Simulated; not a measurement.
# Te4 (charge −2): single-point calculation

The run: single-point calculation of Te4, charge −2. Method and program: RKS r2SCANh-D4/def2-TZVPD.

The geometry comes from this level: B3LYP-D4/def2-SVPD.

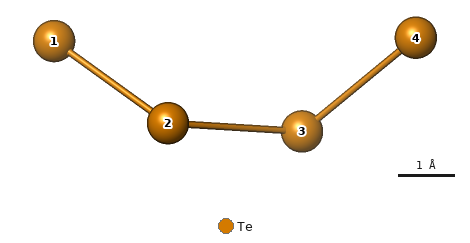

Figure 1. The structure (ball-and-stick view, seen on its broad side; atoms are numbered from 1 in the order of the input).

### The input
```yaml
crystal:
  periodic: [false, false, false]
  atoms:
    - {symbol: Te, position_ang: [-0.827800, 1.434066, -2.917395]}
    - {symbol: Te, position_ang: [-0.481031, 1.543004, -0.148232]}
    - {symbol: Te, position_ang: [-0.586763, -0.963658, 1.166648]}
    - {symbol: Te, position_ang: [1.895593, -2.013412, 1.898979]}
basis:
  gaussian: {orbitals: def2-TZVPD, initial_orbitals: start.molden}
total_charge: -2
hamiltonian: {xc: {name: r2SCANh}, dispersion: d4}
scf: {omitted_lower_state_checks: [starts]}
output: {orbitals: {seedname: orbitals}}
```

Launched with:
```bash
dft run in.yaml --threads 4 --pin off --events-out ev --progress --plain --max-ram 3916MiB
```

### Output
```
Functional definition: r2SCANh
  name "r2SCANh"
  cite "Bursch, Neugebauer, Ehlert & Grimme, J. Chem. Phys. 156, 134105 (2022) doi:10.1063/5.0086040"
  cite "Furness, Kaplan, Ning, Perdew & Sun, J. Phys. Chem. Lett. 11, 8208 (2020) doi:10.1021/acs.jpclett.0c02405"
  cite "Furness, Kaplan, Ning, Perdew & Sun, J. Phys. Chem. Lett. 11, 9248 (2020) doi:10.1021/acs.jpclett.0c03077"
  parent r2scan
  parameter a = 0.1
  parameter k0 = 0.174
  parameter k1 = 0.065
  parameter a1 = 4.9479
  exchange = (1 - a)*r2scan_x(k0 = k0, k1 = k1, a1 = a1) + a*exact_x
  correlation = r2scan_c
these checks for a lower state are left out or cut short: starts
1796 factors; their error is unknown
mean field evaluation 1: about -29187.3054 eV, gradient 4.8e0 eV
mean field evaluation 2: about -29187.3381 eV, gradient 6.0e-2 eV
mean field evaluation 4: about -29187.5849 eV, gradient 7.4e-4 eV
mean field -29187.58487407 eV, -1072.6239600664 hartree, gradient 1.8e-5 eV, S^2 0.000000; 0 other end points of the search recorded, 0 dependent functions left out
reference -29187.58489138 eV, -1072.6239607024 hartree; 49, 49 occupied and 187, 187 virtual orbitals, 1796 factors
Total energy: -29187.64958117 eV, -1072.6263380085 hartree
Checks for a lower state left out: starts
```

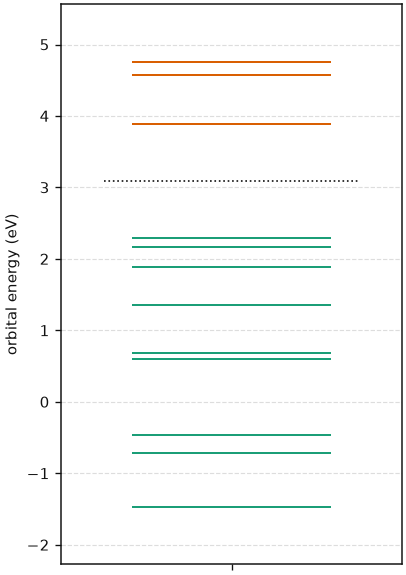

Figure 2. Orbital energies near the frontier; the dotted line parts filled from empty levels, and levels within 0.02 eV of each other stand side by side. Highest filled 2.30 eV, lowest empty 3.89 eV, 1.59 eV apart.

### Key numbers

| quantity | value |
| --- | --- |
| outcome | converged |
| total energy | −29187.6496 eV |
| mean-field energy | −29187.5849 eV |
| dispersion energy | −0.0647 eV |
| SCF solution under orbital rotations | stable |
| HOMO | 2.30 eV |
| LUMO | 3.89 eV |
| hardware | 4 threads of Arm Neoverse V1, 23 GiB of memory available, shared host |
| wall time | 10 s (CPU time 38 s) |
| peak memory | 0.98 GiB |

### Remarks

A multiply charged ion in the gas phase: its levels are not those in solution or in a crystal. The highest filled orbital lies above zero: either the extra electron isn't bound at this level, or the self-interaction error of the functional lifts the level.
